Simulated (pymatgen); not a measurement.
# X-ray powder lines of AlHO₂

AlHO₂ is orthorhombic, space group Cmc2₁ (No. 36). The X-ray powder pattern was calculated from the crystal structure from 0° to 30° for Mo Kα₁ radiation (0.7093 Å) (kinematic theory, neutral, spherical atoms, B factors of 1.2 to 1.9 Å²). Lines under 2 % of the strongest are left out.

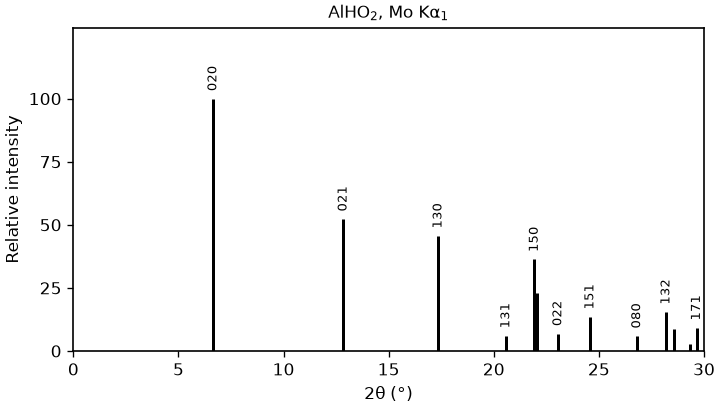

**Which spacing of lattice planes gives the strongest line?** d = λ / (2 sin θ) = 0.7093 / (2 × sin 3.320°) = 6.124 Å; the planes are (020).

**Where would the line at 21.93° stand with Cu Kα radiation (1.54184 Å)?** The spacing stays at 1.864 Å, so sin θ = 1.54184 / (2 × 1.864) = 0.4136 and 2θ = 48.9°.

Measured cost: 1.5 s on 1 thread of Arm Neoverse V1, shared host (pymatgen, X-ray powder pattern, AlHO2).
